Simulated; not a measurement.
**C2H3FOSi: one molecule under many settings**

Aim: run C2H3FOSi under a spread of inputs, and see what each costs and gives.

Program: an electronic-structure code, Gaussian basis. Level of theory: the settings change from run to run. These are calculated values, not measurements.

### 1 The molecule

An earlier PBE0-D4 in a triple-zeta def2 set relaxation fixed the geometry.

SMILES `F[SiH]1C=CO1`, 8 atoms, charge 0, spin multiplicity 1.

Atoms are counted from 1 here; the program's logs count them from 0.

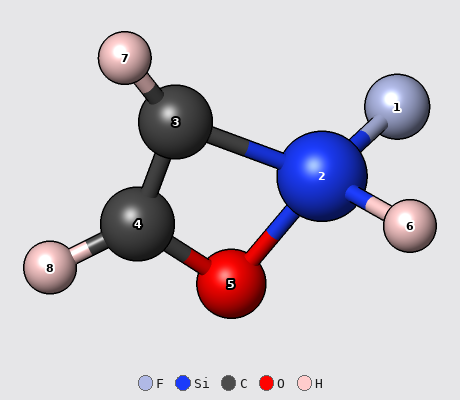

The structure; fluorine light blue, silicon blue, carbon dark grey, oxygen red, hydrogen pink; atoms are numbered from 1 in the order of the file.

Geometry (Å):

| atom | x (Å) | y (Å) | z (Å) |
| --- | --- | --- | --- |
| F1 | -1.6313 | 1.2790 | 1.0855 |
| Si2 | -0.4417 | 0.8965 | 0.1114 |
| C3 | 0.7718 | -0.3789 | 0.5657 |
| C4 | 0.2103 | -1.0358 | -0.4631 |
| O5 | -0.8662 | -0.3350 | -0.9802 |
| H6 | -0.0368 | 2.1418 | -0.5669 |
| H7 | 1.6320 | -0.6536 | 1.1507 |
| H8 | 0.4539 | -1.9713 | -0.9591 |

### 2 BLYP/STO-3G

Options: a grid of angular degree 47.

in.yaml

```yaml
crystal:
  periodic: [false, false, false]
  atoms:
    - {symbol: F, position_ang: [-1.631292, 1.279035, 1.085522]}
    - {symbol: Si, position_ang: [-0.441695, 0.896469, 0.111425]}
    - {symbol: C, position_ang: [0.771803, -0.378929, 0.565709]}
    - {symbol: C, position_ang: [0.210319, -1.035801, -0.463107]}
    - {symbol: O, position_ang: [-0.866167, -0.334989, -0.980197]}
    - {symbol: H, position_ang: [-0.036777, 2.141799, -0.566922]}
    - {symbol: H, position_ang: [1.632007, -0.653557, 1.150692]}
    - {symbol: H, position_ang: [0.453901, -1.971327, -0.959121]}
basis:
  gaussian: {orbitals: STO-3G, final_grid: {core_spheres: 20, valence_spheres: 16, degree: 47}}
hamiltonian: {xc: {name: BLYP}}
output: {forces: true}
```

On the command line:

```console
dft run in.yaml --threads 2 --pin off --events-out ev --progress --plain --max-ram 4352MiB
```

Standard output (excerpt; [...] marks lines left out):

```text
Functional definition: BLYP
  name "BLYP"
  cite "Becke, Phys. Rev. A 38, 3098 (1988) doi:10.1103/PhysRevA.38.3098"
  cite "Lee, Yang & Parr, Phys. Rev. B 37, 785 (1988) doi:10.1103/PhysRevB.37.785"
[...]
423 factors; integrals over basis functions are off by at most 3.5e-5 eV
[...]
mean field -14575.01769116 eV, -535.6220208484 hartree, gradient 1.9e-5 eV, S^2 0.000000; 0 other end points of the search recorded, 0 dependent functions left out
[...]
reference -14575.01792018 eV, -535.6220292645 hartree; 23, 23 occupied and 9, 9 virtual orbitals, 423 factors
Total energy: -14575.01792018 eV, -535.6220292645 hartree
Atom 0 at    -1.631292     1.279035     1.085522 Å, force    -1.700679     0.469411     1.380563 eV/Å
Atom 1 at    -0.441695     0.896469     0.111425 Å, force     1.398059     3.314507     0.887883 eV/Å
Atom 2 at     0.771803    -0.378929     0.565709 Å, force     0.642558     0.422924     0.863471 eV/Å
Atom 3 at     0.210319    -1.035801    -0.463107 Å, force     1.132978    -2.212671    -0.452755 eV/Å
Atom 4 at    -0.866167    -0.334989    -0.980197 Å, force    -2.485277    -0.775178    -2.773264 eV/Å
Atom 5 at    -0.036777     2.141799    -0.566922 Å, force     0.115077    -0.184527    -0.044133 eV/Å
Atom 6 at     1.632007    -0.653557     1.150692 Å, force     0.623271    -0.040253     0.492529 eV/Å
Atom 7 at     0.453901    -1.971327    -0.959121 Å, force     0.274013    -0.994214    -0.354294 eV/Å
Dipole moment:     0.073275     0.181817     0.058639 e Å
```

It took 1.3 s on 2 threads of Arm Neoverse V1, shared host.

Largest force 3.804 eV/Å, dipole 0.98 D.

### 3 r2SCAN/x2c-TZVPPall

Set apart from the defaults: charge +1, multiplicity 2, D3(BJ) dispersion.

Changes to in.yaml since step 2:

```diff
@@ -12,4 +12,5 @@
 basis:
-  gaussian: {orbitals: STO-3G, final_grid: {core_spheres: 20, valence_spheres: 16, degree: 47}}
-hamiltonian: {xc: {name: BLYP}}
-output: {forces: true}
+  gaussian: {orbitals: x2c-TZVPPall}
+total_charge: 1
+magnetization: {spin_polarized: true, initial_magnetization: 1}
+hamiltonian: {xc: {name: r2SCAN}, dispersion: d3bj}
```

Launched as before.

Standard output (excerpt; [...] marks lines left out):

```text
Warning: the engine holds no damping parameters fitted to this dispersion correction and functional, so the run takes those fitted to r2scan beside the three-body term, which d3bj leaves out (hamiltonian.dispersion, under Limitations)
Functional definition: r2SCAN
  name "r2SCAN"
  cite "Furness, Kaplan, Ning, Perdew & Sun, J. Phys. Chem. Lett. 11, 8208 (2020) doi:10.1021/acs.jpclett.0c02405"
  cite "Furness, Kaplan, Ning, Perdew & Sun, J. Phys. Chem. Lett. 11, 9248 (2020) doi:10.1021/acs.jpclett.0c03077"
  parent r2scan
[...]
1146 factors; their error is unknown
[...]
mean field -14776.53507497 eV, -543.0276481099 hartree, gradient 6.3e-5 eV, S^2 0.760674; 1 other end points of the search recorded, 0 dependent functions left out
reference -14776.53508650 eV, -543.0276485337 hartree; 23, 22 occupied and 185, 186 virtual orbitals, 1146 factors
Total energy: -14776.57541393 eV, -543.0291305393 hartree
Relativity: scalar
```

Wall time 13 s (2 threads of Arm Neoverse V1, shared host); peak memory 0.33 GiB.

⟨S²⟩ 0.761.

### 4 SPW92/ANO-RCC-VTZP

Set apart from the defaults: charge -1, multiplicity 2, high accuracy.

Changes to in.yaml since step 3:

```diff
@@ -12,5 +12,6 @@
 basis:
-  gaussian: {orbitals: x2c-TZVPPall}
-total_charge: 1
+  gaussian: {orbitals: ANO-RCC-VTZP}
+total_charge: -1
 magnetization: {spin_polarized: true, initial_magnetization: 1}
-hamiltonian: {xc: {name: r2SCAN}, dispersion: d3bj}
+hamiltonian: {xc: {name: SPW92}}
+accuracy: high
```

The command is unchanged.

Standard output (excerpt; [...] marks lines left out):

```text
Functional definition: SPW92
  name "SPW92"
  cite "Dirac, Proc. Camb. Phil. Soc. 26, 376 (1930) doi:10.1017/S0305004100016108"
  cite "Slater, Phys. Rev. 81, 385 (1951) doi:10.1103/PhysRev.81.385"
  cite "Perdew & Wang, Phys. Rev. B 45, 13244 (1992) doi:10.1103/PhysRevB.45.13244"
[...]
3692 factors; integrals over basis functions are off by at most 3.4e-9 eV
[...]
mean field -14706.60625358 eV, -540.4578113235 hartree, gradient 4.0e-8 eV, S^2 0.750434; 8 other end points of the search recorded, 0 dependent functions left out
reference -14706.60625663 eV, -540.4578114355 hartree; 24, 23 occupied and 172, 173 virtual orbitals, 3692 factors
Total energy: -14706.60625663 eV, -540.4578114355 hartree
Relativity: scalar
```

Wall time 1.8 min (2 threads of Arm Neoverse V1, shared host); peak memory 1.3 GiB.

⟨S²⟩ 0.750.

### 5 wB97X/6-31++G**

Set apart from the defaults: the search for lower states set to light.

Changes to in.yaml since step 4:

```diff
@@ -12,6 +12,5 @@
 basis:
-  gaussian: {orbitals: ANO-RCC-VTZP}
-total_charge: -1
-magnetization: {spin_polarized: true, initial_magnetization: 1}
-hamiltonian: {xc: {name: SPW92}}
-accuracy: high
+  gaussian: {orbitals: "6-31++G**"}
+hamiltonian: {xc: {name: wB97X}}
+scf: {lower_state_search: light}
+output: {forces: true}
```

The command is unchanged.

Standard output (excerpt; [...] marks lines left out):

```text
Functional definition: wB97X
  name "wB97X"
  cite "Chai & Head-Gordon, J. Chem. Phys. 128, 084106 (2008) doi:10.1063/1.2834918"
  cite "Becke, J. Chem. Phys. 107, 8554 (1997) doi:10.1063/1.475007"
[...]
  # The coefficients of nought are those of the uniform gas.
[...]
      + exact_x_lr(omega)
[...]
      + integral(e_c_pw_opposite_spin*poly(b97_u_opposite, 1, cos1, cos2, cos3, cos4))
1016 factors; integrals over basis functions are off by at most 8.3e-4 eV
285 factors; integrals over basis functions are off by at most 1.4e-5 eV
[...]
mean field -14763.55248019 eV, -542.5505465519 hartree, gradient 5.2e-5 eV, S^2 0.000000; 0 other end points of the search recorded, 0 dependent functions left out
[...]
reference -14763.55241116 eV, -542.5505440148 hartree; 23, 23 occupied and 94, 94 virtual orbitals, 1016 factors
Total energy: -14763.55241116 eV, -542.5505440148 hartree
Atom 0 at    -1.631292     1.279035     1.085522 Å, force    -0.720278     0.226341     0.610521 eV/Å
Atom 1 at    -0.441695     0.896469     0.111425 Å, force     0.699510     0.405553    -0.296823 eV/Å
Atom 2 at     0.771803    -0.378929     0.565709 Å, force    -0.016100     0.061173     0.050744 eV/Å
Atom 3 at     0.210319    -1.035801    -0.463107 Å, force     0.165878    -0.395757    -0.102179 eV/Å
Atom 4 at    -0.866167    -0.334989    -0.980197 Å, force    -0.201540    -0.200379    -0.301850 eV/Å
Atom 5 at    -0.036777     2.141799    -0.566922 Å, force    -0.003529    -0.034451     0.014268 eV/Å
Atom 6 at     1.632007    -0.653557     1.150692 Å, force     0.072065    -0.014421     0.053916 eV/Å
Atom 7 at     0.453901    -1.971327    -0.959121 Å, force     0.003994    -0.048058    -0.028597 eV/Å
Dipole moment:     0.450072    -0.072898    -0.005675 e Å
```

It took 7 s on 2 threads of Arm Neoverse V1, shared host; peak memory 0.3 GiB.

Largest force 0.971 eV/Å, dipole 2.19 D.

### 6 wB97X-V/cc-pVTZ-DK

Set apart from the defaults: atoms shaken by 0.03 Å.

in.yaml

```yaml
crystal:
  periodic: [false, false, false]
  atoms:
    - {symbol: F, position_ang: [-1.658585, 1.255790, 1.121218]}
    - {symbol: Si, position_ang: [-0.388331, 0.961982, 0.115450]}
    - {symbol: C, position_ang: [0.768140, -0.385143, 0.529608]}
    - {symbol: C, position_ang: [0.205266, -0.997967, -0.505040]}
    - {symbol: O, position_ang: [-0.858363, -0.282046, -0.983197]}
    - {symbol: H, position_ang: [-0.054136, 2.142807, -0.587800]}
    - {symbol: H, position_ang: [1.586855, -0.659032, 1.124327]}
    - {symbol: H, position_ang: [0.420413, -1.964639, -0.976704]}
basis:
  gaussian: {orbitals: cc-pVTZ-DK}
hamiltonian: {xc: {name: wB97X-V}}
```

Same command.

Standard output (excerpt; [...] marks lines left out):

```text
Functional definition: wB97X-V
  name "wB97X-V"
  cite "Mardirossian & Head-Gordon, Phys. Chem. Chem. Phys. 16, 9904 (2014) doi:10.1039/C3CP54374A"
  cite "Becke, J. Chem. Phys. 107, 8554 (1997) doi:10.1063/1.475007"
  cite "Vydrov & Van Voorhis, J. Chem. Phys. 133, 244103 (2010) doi:10.1063/1.3521275"
[...]
      + integral(e_c_pw_opposite_spin*poly(b97_u_opposite, cos0, cos1)) + vv10(b, c)
1108 factors; their error is unknown
247 factors; integrals over basis functions are off by at most 7.2e-6 eV
[...]
mean field -14786.10131874 eV, -543.3792010842 hartree, gradient 2.7e-5 eV, S^2 0.000000; 0 other end points of the search recorded, 0 dependent functions left out
reference -14786.10131704 eV, -543.3792010219 hartree; 23, 23 occupied and 173, 173 virtual orbitals, 1108 factors
Total energy: -14786.10131704 eV, -543.3792010219 hartree
Relativity: scalar
```

Run time: 9.5 s. Hardware: 2 threads of Arm Neoverse V1, shared host; peak memory 0.41 GiB.

### 7 RPBE/def2-SVP

Set apart from the defaults: D3(BJ) dispersion.

in.yaml

```yaml
crystal:
  periodic: [false, false, false]
  atoms:
    - {symbol: F, position_ang: [-1.631292, 1.279035, 1.085522]}
    - {symbol: Si, position_ang: [-0.441695, 0.896469, 0.111425]}
    - {symbol: C, position_ang: [0.771803, -0.378929, 0.565709]}
    - {symbol: C, position_ang: [0.210319, -1.035801, -0.463107]}
    - {symbol: O, position_ang: [-0.866167, -0.334989, -0.980197]}
    - {symbol: H, position_ang: [-0.036777, 2.141799, -0.566922]}
    - {symbol: H, position_ang: [1.632007, -0.653557, 1.150692]}
    - {symbol: H, position_ang: [0.453901, -1.971327, -0.959121]}
basis:
  gaussian: {orbitals: def2-SVP}
hamiltonian: {xc: {name: RPBE}, dispersion: d3bj}
output: {forces: true}
```

Same command.

Standard output (excerpt; [...] marks lines left out):

```text
Functional definition: RPBE
  name "RPBE"
  cite "Hammer, Hansen & Nørskov, Phys. Rev. B 59, 7413 (1999) doi:10.1103/PhysRevB.59.7413"
  cite "Perdew, Burke & Ernzerhof, Phys. Rev. Lett. 77, 3865 (1996) doi:10.1103/PhysRevLett.77.3865"
[...]
977 factors; their error is unknown
[...]
mean field -14756.38105304 eV, -542.2870014647 hartree, gradient 2.2e-5 eV, S^2 0.000000; 0 other end points of the search recorded, 0 dependent functions left out
[...]
reference -14756.38108297 eV, -542.2870025648 hartree; 23, 23 occupied and 66, 66 virtual orbitals, 977 factors
Total energy: -14757.38120187 eV, -542.3237562565 hartree
Atom 0 at    -1.631292     1.279035     1.085522 Å, force    -1.427866     0.456954     1.152288 eV/Å
Atom 1 at    -0.441695     0.896469     0.111425 Å, force     1.286326     0.591047    -0.227465 eV/Å
Atom 2 at     0.771803    -0.378929     0.565709 Å, force     0.434422     0.368707     0.751580 eV/Å
Atom 3 at     0.210319    -1.035801    -0.463107 Å, force    -0.195752    -0.387210    -0.426295 eV/Å
Atom 4 at    -0.866167    -0.334989    -0.980197 Å, force    -0.851730    -0.622269    -1.135346 eV/Å
Atom 5 at    -0.036777     2.141799    -0.566922 Å, force     0.105735     0.279155    -0.173420 eV/Å
Atom 6 at     1.632007    -0.653557     1.150692 Å, force     0.504093    -0.128911     0.355072 eV/Å
Atom 7 at     0.453901    -1.971327    -0.959121 Å, force     0.144772    -0.557474    -0.296414 eV/Å
Dipole moment:     0.328951    -0.053742    -0.006027 e Å
```

It took 1.6 s on 2 threads of Arm Neoverse V1, shared host.

Largest force 1.891 eV/Å, dipole 1.60 D.

### 8 rPW86-PBE/def2-mTZVPP

Options: unrestricted orbitals.

Changes to in.yaml since step 7:

```diff
@@ -12,4 +12,5 @@
 basis:
-  gaussian: {orbitals: def2-SVP}
-hamiltonian: {xc: {name: RPBE}, dispersion: d3bj}
+  gaussian: {orbitals: def2-mTZVPP}
+magnetization: {spin_polarized: true, initial_magnetization: 0}
+hamiltonian: {xc: {name: rPW86-PBE}}
 output: {forces: true}
```

Launched as before.

Standard output (excerpt; [...] marks lines left out):

```text
Functional definition: rPW86-PBE
  name "rPW86-PBE"
  cite "Murray, Lee & Langreth, J. Chem. Theory Comput. 5, 2754 (2009) doi:10.1021/ct900365q"
  cite "Perdew, Burke & Ernzerhof, Phys. Rev. Lett. 77, 3865 (1996) doi:10.1103/PhysRevLett.77.3865"
  parent pbe
[...]
1089 factors; their error is unknown
[...]
mean field -14789.20537696 eV, -543.4932731199 hartree, gradient 4.5e-5 eV, S^2 0.000000; 0 other end points of the search recorded, 0 dependent functions left out
[...]
reference -14789.20547050 eV, -543.4932765574 hartree; 23, 23 occupied and 105, 105 virtual orbitals, 1089 factors
Total energy: -14789.20547050 eV, -543.4932765574 hartree
Atom 0 at    -1.631292     1.279035     1.085522 Å, force    -0.864148     0.285139     0.694315 eV/Å
Atom 1 at    -0.441695     0.896469     0.111425 Å, force     0.700972     0.769266    -0.089463 eV/Å
Atom 2 at     0.771803    -0.378929     0.565709 Å, force     0.400238    -0.009632     0.435385 eV/Å
Atom 3 at     0.210319    -1.035801    -0.463107 Å, force     0.447734    -0.785373    -0.122683 eV/Å
Atom 4 at    -0.866167    -0.334989    -0.980197 Å, force    -0.872600    -0.186416    -0.882431 eV/Å
Atom 5 at    -0.036777     2.141799    -0.566922 Å, force     0.026629     0.067162    -0.061538 eV/Å
Atom 6 at     1.632007    -0.653557     1.150692 Å, force     0.132204    -0.003666     0.108637 eV/Å
Atom 7 at     0.453901    -1.971327    -0.959121 Å, force     0.028972    -0.136481    -0.082222 eV/Å
Dipole moment:     0.374915    -0.069516    -0.016919 e Å
```

Wall time 9 s (2 threads of Arm Neoverse V1, shared host); peak memory 0.26 GiB.

Largest force 1.255 eV/Å, dipole 1.83 D, ⟨S²⟩ 0.000.

### 9 revPBE0/def2-TZVP

Changes to in.yaml since step 8:

```diff
@@ -12,5 +12,4 @@
 basis:
-  gaussian: {orbitals: def2-mTZVPP}
-magnetization: {spin_polarized: true, initial_magnetization: 0}
-hamiltonian: {xc: {name: rPW86-PBE}}
+  gaussian: {orbitals: def2-TZVP}
+hamiltonian: {xc: {name: revPBE0}}
 output: {forces: true}
```

Same command.

Standard output (excerpt; [...] marks lines left out):

```text
Functional definition: revPBE0
  name "revPBE0"
  cite "Zhang & Yang, Phys. Rev. Lett. 80, 890 (1998) doi:10.1103/PhysRevLett.80.890"
  cite "Adamo & Barone, J. Chem. Phys. 110, 6158 (1999) doi:10.1063/1.478522"
  cite "Perdew, Burke & Ernzerhof, Phys. Rev. Lett. 77, 3865 (1996) doi:10.1103/PhysRevLett.77.3865"
[...]
1067 factors; their error is unknown
[...]
mean field -14764.02543775 eV, -542.5679274215 hartree, gradient 2.5e-5 eV, S^2 0.000000; 0 other end points of the search recorded, 0 dependent functions left out
[...]
reference -14764.02547149 eV, -542.5679286612 hartree; 23, 23 occupied and 156, 156 virtual orbitals, 1067 factors
Total energy: -14764.02547149 eV, -542.5679286612 hartree
Atom 0 at    -1.631292     1.279035     1.085522 Å, force    -0.126934     0.055412     0.105318 eV/Å
Atom 1 at    -0.441695     0.896469     0.111425 Å, force     0.066235     0.083119    -0.024202 eV/Å
Atom 2 at     0.771803    -0.378929     0.565709 Å, force     0.123425     0.020055     0.140724 eV/Å
Atom 3 at     0.210319    -1.035801    -0.463107 Å, force     0.049298    -0.146399    -0.065655 eV/Å
Atom 4 at    -0.866167    -0.334989    -0.980197 Å, force    -0.144081    -0.012841    -0.144206 eV/Å
Atom 5 at    -0.036777     2.141799    -0.566922 Å, force     0.010353     0.026011    -0.012202 eV/Å
Atom 6 at     1.632007    -0.653557     1.150692 Å, force     0.018522    -0.004231     0.009385 eV/Å
Atom 7 at     0.453901    -1.971327    -0.959121 Å, force     0.003183    -0.021128    -0.009163 eV/Å
Dipole moment:     0.387912    -0.086133    -0.015747 e Å
```

Wall time 4 s (2 threads of Arm Neoverse V1, shared host); peak memory 0.38 GiB.

Largest force 0.204 eV/Å, dipole 1.91 D.

### 10 PBEsol/aug-pcseg-2

Options: charge -1, multiplicity 2, restricted open-shell orbitals, atoms shaken by 0.03 Å, D3(BJ) with three-body dispersion, relativity set to scalar, the search for lower states set to light.

in.yaml

```yaml
crystal:
  periodic: [false, false, false]
  atoms:
    - {symbol: F, position_ang: [-1.652983, 1.268093, 1.102644]}
    - {symbol: Si, position_ang: [-0.499183, 0.857195, 0.111522]}
    - {symbol: C, position_ang: [0.794382, -0.380126, 0.535227]}
    - {symbol: C, position_ang: [0.200035, -1.023594, -0.468219]}
    - {symbol: O, position_ang: [-0.856021, -0.344507, -1.023133]}
    - {symbol: H, position_ang: [-0.046055, 2.108614, -0.598800]}
    - {symbol: H, position_ang: [1.578173, -0.658117, 1.152951]}
    - {symbol: H, position_ang: [0.480956, -1.985519, -0.975687]}
basis:
  gaussian: {orbitals: aug-pcseg-2}
total_charge: -1
magnetization: {spin_polarized: false, initial_magnetization: 1}
hamiltonian: {xc: {name: PBEsol}, dispersion: d3bjatm, pseudopotentials: {relativity: scalar}}
scf: {lower_state_search: light}
output: {forces: true}
```

Same command.

Standard output (excerpt; [...] marks lines left out):

```text
Functional definition: PBEsol
  name "PBEsol"
  cite "Perdew et al., Phys. Rev. Lett. 100, 136406 (2008) doi:10.1103/PhysRevLett.100.136406"
  cite "Perdew, Burke & Ernzerhof, Phys. Rev. Lett. 77, 3865 (1996) doi:10.1103/PhysRevLett.77.3865"
  parent pbesol
[...]
1311 factors; their error is unknown
[...]
a density is far from that of the atoms, so the factors are made again for it
1965 factors; integrals over basis functions are off by at most 6.5e-4 eV
mean field -14738.50586000 eV, -541.6301002369 hartree, gradient 4.2e-6 eV, S^2 0.750000; 0 other end points of the search recorded, 0 dependent functions left out
[...]
reference -14738.50589505 eV, -541.6301015250 hartree; 24, 23 occupied and 279, 280 virtual orbitals, 1965 factors
Total energy: -14738.56336519 eV, -541.6322135136 hartree
Relativity: scalar
Atom 0 at    -1.652983     1.268093     1.102644 Å, force    -0.684828     0.103676     0.376398 eV/Å
Atom 1 at    -0.499183     0.857195     0.111522 Å, force     1.610258     0.671777    -0.162343 eV/Å
Atom 2 at     0.794382    -0.380126     0.535227 Å, force    -1.898193     1.541821    -0.125659 eV/Å
Atom 3 at     0.200035    -1.023594    -0.468219 Å, force     0.884009    -2.299082    -1.355241 eV/Å
Atom 4 at    -0.856021    -0.344507    -1.023133 Å, force    -0.977232     0.106522    -0.278726 eV/Å
Atom 5 at    -0.046055     2.108614    -0.598800 Å, force    -0.255717    -0.151537     0.150652 eV/Å
Atom 6 at     1.578173    -0.658117     1.152951 Å, force     1.575883    -0.540725     1.113697 eV/Å
Atom 7 at     0.480956    -1.985519    -0.975687 Å, force    -0.254181     0.567548     0.281222 eV/Å
Dipole moment:    -0.757820     0.057994    -0.277853 e Å
```

It took 3.6 min on 2 threads of Arm Neoverse V1, shared host; peak memory 1.6 GiB.

Largest force 2.811 eV/Å.

### 11 All runs side by side

| level | charge | multiplicity | geometry | functions | energy (eV) | time |
| --- | --- | --- | --- | --- | --- | --- |
| BLYP/STO-3G | 0 | 1 | relaxed | 32 | -14575.018 | 1.3 s |
| r2SCAN/x2c-TZVPPall | 1 | 2 | relaxed | 208 | -14776.575 | 13 s |
| SPW92/ANO-RCC-VTZP | -1 | 2 | relaxed | 196 | -14706.606 | 1.8 min |
| wB97X/6-31++G** | 0 | 1 | relaxed | 117 | -14763.552 | 7 s |
| wB97X-V/cc-pVTZ-DK | 0 | 1 | shaken | 196 | -14786.101 | 9.5 s |
| RPBE/def2-SVP | 0 | 1 | relaxed | 89 | -14757.381 | 1.6 s |
| rPW86-PBE/def2-mTZVPP | 0 | 1 | relaxed | 128 | -14789.205 | 9 s |
| revPBE0/def2-TZVP | 0 | 1 | relaxed | 179 | -14764.025 | 4 s |
| PBEsol/aug-pcseg-2 | -1 | 2 | shaken | 303 | -14738.563 | 3.6 min |

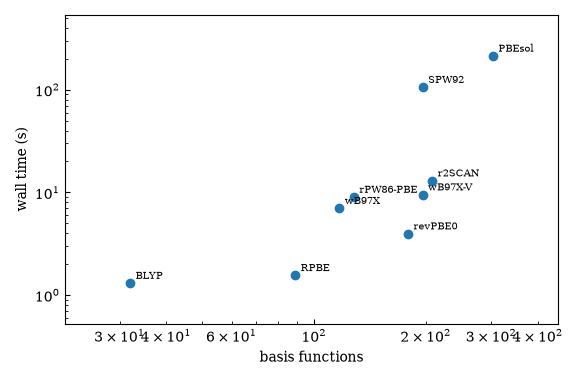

Wall time against the number of basis functions (shared host).

### 12 Summary of results

| quantity | value |
| --- | --- |
| runs | 9 |
| quickest | BLYP/STO-3G, 1.3 s |
| slowest | PBEsol/aug-pcseg-2, 3.6 min |
| spread of total energies, same state and geometry | 214.2 eV |
| dipole, same state and geometry | 0.98 to 2.19 D |

Run time spans a factor of 163, from BLYP/STO-3G to PBEsol/aug-pcseg-2. The jobs differ in tasks and options as well as level. Total energies at one charge and spin differ by 214 eV between levels, so only differences within one level mean anything. At the PBE0-D4/def2-TZVP geometry and in the same state, runs without warnings or point charges leave forces up to 3.80 eV/Å (BLYP/STO-3G). At that geometry and state the dipole changes by 123 % between the lowest and highest value.
